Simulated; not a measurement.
Input of the run:

```
crystal:
  lattice:
    - [6.9405414892, 0.0, 0.0]
    - [-3.4702707446, 6.0106852456, 0.0]
    - [0.0, 0.0, 3.9116869913]
  atoms:
    - { symbol: Si, position: [0.8940800026, 0.4470400013, 0.25] }
    - { symbol: Si, position: [0.4470400013, 0.8940800026, 0.75] }
    - { symbol: Si, position: [0.4470400013, 0.5529599987, 0.75] }
    - { symbol: Si, position: [0.1059199974, 0.5529599987, 0.75] }
    - { symbol: Si, position: [0.5529599987, 0.4470400013, 0.25] }
    - { symbol: Si, position: [0.5529599987, 0.1059199974, 0.25] }
basis:
  ecutwfc: 420
kpoints:
  mp_grid: { grid: [6, 6, 10] }
  band_path:
    path:
      - [[0.0, 0.0, 0.0], [0.5, 0.0, 0.0], [0.33333333, 0.33333333, 0.0], [0.0, 0.0, 0.0], [0.0, 0.0, 0.5], [0.5, 0.0, 0.5], [0.33333333, 0.33333333, 0.5], [0.0, 0.0, 0.5]]
      - [[0.5, 0.0, 0.5], [0.5, 0.0, 0.0]]
      - [[0.33333333, 0.33333333, 0.5], [0.33333333, 0.33333333, 0.0]]
    npoints: 14
hamiltonian:
  xc: pbe
scf:
  occupations: { method: gaussian, width: 0.1 }
  n_extra_bands: 15
output:
  forces: true
  stress: true
  eigenvalues: true
  populations: true
  dos: { projected: true, de: 0.02, nscf_kmesh: { grid: [8, 8, 12] } }
  bader: true
```

Command:
```bash
dft run input.yaml --threads 1 --pin off --max-ram 2048MiB --backend cpu --events-out ev --progress --plain --runs-dir out
```

Predict the main features of the band structure and density of states. The path is Γ–M–K–Γ–A–L–H–A|L–M|H–K.

The material is gapped. The gap along this path is 0.14 eV and direct: both edges lie at Γ. It is not wide against the smearing used. Two bands meet at the valence-band top at Γ: it is doubly degenerate (spin aside). The top valence band spans 2.3 eV and the lowest conduction band 1.5 eV. The direct gaps are 0.14 eV at Γ, 3.81 eV at A and 2.59 eV at K.

The structure is an invented one, so it need not be a known or stable phase.

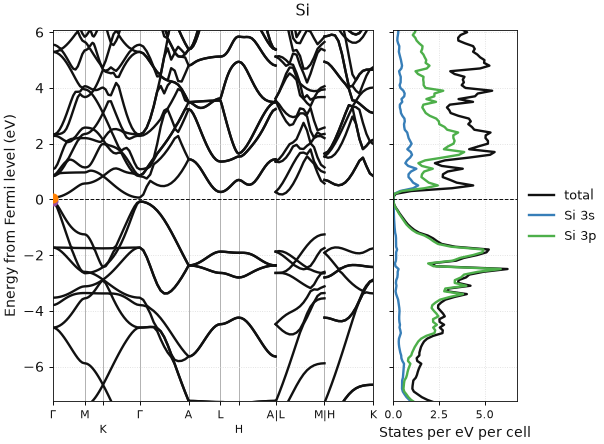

Band structure and density of states. Energies are counted from the Fermi level. The partial curves are projected on Löwdin-orthogonalised atomic shells; they sum to less than the total at higher energies, where shells without a projector contribute.

Run time: the PBE single point behind this (6 atoms in its input) needed 92 s on one thread of Arm Neoverse V1, with a peak memory of 0.55 GiB. The host was shared, and the program was a development build.
